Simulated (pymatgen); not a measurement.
# Replacing Al by Ga in AlNb₃: what the powder lines tell

AlNb₃, cubic, space group Pm3̄n (No. 223); a = 5.207 Å (computed by DFT). Kinematic patterns for neutrons of 1.5402 Å, with 40 % of the Al atoms replaced at random by Ga. Each pattern is scaled to its strongest line.

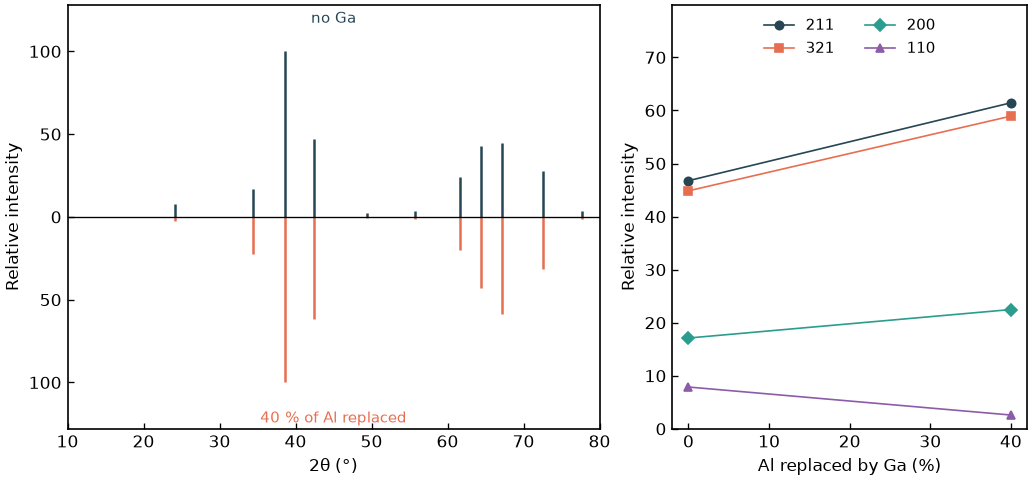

(211) at 42.48° changes most, from 47 % of the strongest line to 61 %. For neutrons Al has a scattering length of 3.4 fm and Ga one of 7.3 fm, so the site's average goes to 5.0 fm. The cell was kept fixed, so the lines stay where they are; in a real solid solution the lattice constants would change too and shift them.

Wall times of the underlying runs (pymatgen, neutron powder pattern, Nb3Al): 2 runs, 1.2 s each, on 1 thread of Arm Neoverse V2, shared host.
